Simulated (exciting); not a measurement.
# The B K edge of MgB₂C₂, electron and core hole interacting

MgB₂C₂ in the orthorhombic space group Pnnm, a = 4.615 Å, b = 7.179 Å and c = 2.765 Å. The absorbing B atom has three C at 1.57 to 1.59 Å as nearest neighbours. The B K edge comes from the Bethe–Salpeter equation on LDA bands in exciting, an all-electron program, with 32 empty bands on 3 × 2 × 6 k-points and a Lorentzian half width of 0.45 eV. The legend names which part of the interaction between the excited electron and the core hole is kept.

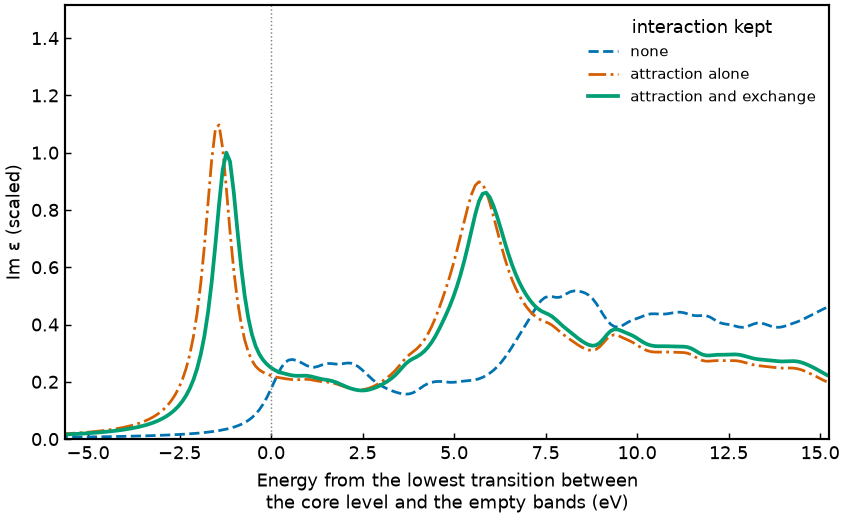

In the range drawn the curve without any interaction is highest at 7.6 and 8.3 eV, the one with the full interaction at −1.2 eV. Of the absorption drawn, the part below 3 eV rises from 17 to 29 %: the attraction between the electron and the hole moves weight down. The maximum at −1.2 eV lies under the onset: there the electron is bound to the core hole. On 36 k-points such energies aren't converged. With 36 k-points the small features at higher energy aren't all real. Absolute edge energies aren't given, since Kohn–Sham levels miss them by far. Whether MgB₂C₂ takes this structure at room conditions isn't tested here.

Values given without a source come from calculations.

Measured cost of this study's runs, whether or not they are used above (exciting, LDA, LAPW, MgB2C2, 10 atoms), on shared hosts:

| run | k-mesh | empty bands | hardware | runs | wall time |
| --- | --- | --- | --- | --- | --- |
| SCF | 4×2×6 | – | 2 MPI ranks of Arm Neoverse V1 | 2 | 7.3 to 7.5 min each |
| core-level BSE | 3×2×6 | 32 | 2 MPI ranks of Arm Neoverse V1 | 1 | 33 min |
| independent-particle core spectrum, from stored matrix elements | 3×2×6 | 32 | 2 threads of Arm Neoverse V1 | 1 | 1.5 s |
| core-level BSE without exchange, from stored matrix elements | 3×2×6 | 32 | 2 threads of Arm Neoverse V1 | 1 | 14 s |

Each time is that of one step. Some steps read the files of earlier runs, which need not all be listed here.
